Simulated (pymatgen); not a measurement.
# Which cubic lattice, and how large?

The plot shows the powder lines of a cubic crystal, for X-rays of 0.4959 Å. The first seven lines stand at 2θ = 9.60°, 11.10°, 15.72°, 18.45°, 19.28°, 22.30° and 24.33°. What is the lattice, and how long is the edge of its cell?

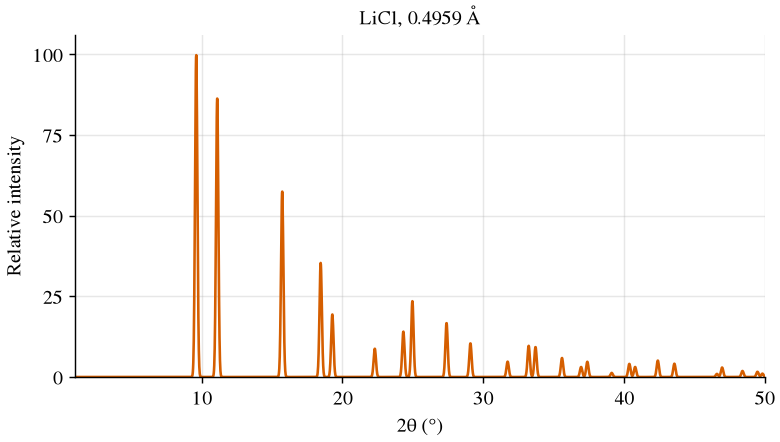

**Answer.**

For a cubic cell sin² θ = λ²(h² + k² + l²)/(4a²), so the values of sin² θ stand to each other as sums of three squares. Divided by the first they become whole only when multiplied by 3:

| 2θ (°) | sin² θ | ratio to the first | × 3 | hkl | a (Å) |
| --- | --- | --- | --- | --- | --- |
| 9.60 | 0.00700 | 1.000 | 3 | 111 | 5.132 |
| 11.10 | 0.00935 | 1.336 | 4 | 200 | 5.127 |
| 15.72 | 0.01870 | 2.671 | 8 | 220 | 5.128 |
| 18.45 | 0.02570 | 3.670 | 11 | 311 | 5.130 |
| 19.28 | 0.02804 | 4.005 | 12 | 222 | 5.129 |
| 22.30 | 0.03740 | 5.341 | 16 | 400 | 5.129 |
| 24.33 | 0.04441 | 6.342 | 19 | 331 | 5.129 |

The sums 3, 4, 8, 11, 12, 16, 19 belong to indices that are all even or all odd ((111), (200), (220), (311), (222), (400), (331)), which marks a face-centred lattice. Each line then gives a = λ√(h² + k² + l²)/(2 sin θ); the mean is 5.129 Å. The pattern is a simulation for LiCl, whose cell in it measures 5.130 Å. Lines under 0.5 % of the strongest are left out.

Run time: 3.9 s on 1 thread of Arm Neoverse N1, shared host (pymatgen, X-ray powder pattern, LiCl).
